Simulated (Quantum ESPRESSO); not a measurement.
# Atoms in BaTe

BaTe in the cubic space group Fm3̄m, a = 6.857 Å. Cell and atoms were relaxed with PBEsol with D3(BJ) dispersion in Quantum ESPRESSO.

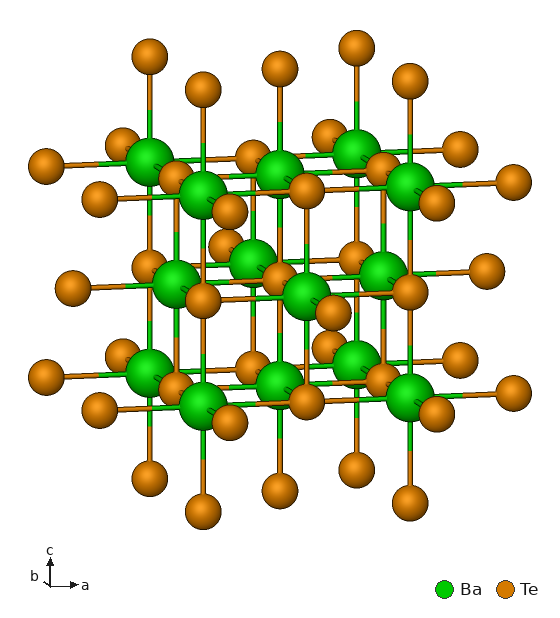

Atoms beyond the cell are drawn where they complete the neighbours of those inside.

## Read from the plot

1. By how many Te atoms is Ba surrounded, and in which shape?
2. And seen from Te: to which atoms is it bound?
3. Which formula do these two numbers give?

## Answers

1. Six Te, at the corners of a regular octahedron, 3.43 Å away.
2. To six Ba.
3. Each Ba has 6 bonds to Te and each Te has 6 to Ba, so there is 6/6 = 1 Te for each Ba: BaTe.

Run time: 36 s on 4 MPI ranks of Intel Xeon at 2.30GHz, shared host (Quantum ESPRESSO's pw.x, cell relaxation, PBEsol+D3(BJ), BaTe, 2 atoms, k-mesh 6×6×6, cutoff 612.3 eV).

[This study's Quantum ESPRESSO runs used version 7.5.]
